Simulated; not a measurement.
# How the atoms sit in TaS₂

TaS₂ (space group P6₃/mmc, No. 194), with a = 3.270 Å and c = 11.568 Å. This is the relaxed structure, by LDA.

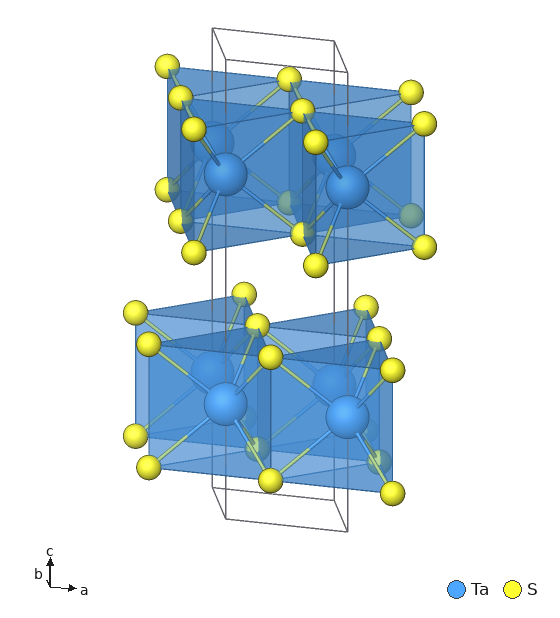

The Ta atoms sit inside the shaded polyhedra. Thin lines mark the conventional cell. Atoms beyond the cell are drawn where they complete the neighbours of those inside.

Around each Ta lie six S, at the corners of a trigonal prism, 2.44 Å away. The TaS₆ trigonal prisms share edges with one another. Each S is bound to three Ta. The bonds drawn link the atoms into layers; none run from one layer to the next.

The conventional cell holds 2 formula units in 107.1 Å³, which makes a density of 7.60 g/cm³.

Run time: 2.8 min on 4 threads of Arm Neoverse V1, shared host (cell relaxation, LDA, spin-orbit, TaS2, 6 atoms, k-mesh 12×12×4, cutoff 420 eV).
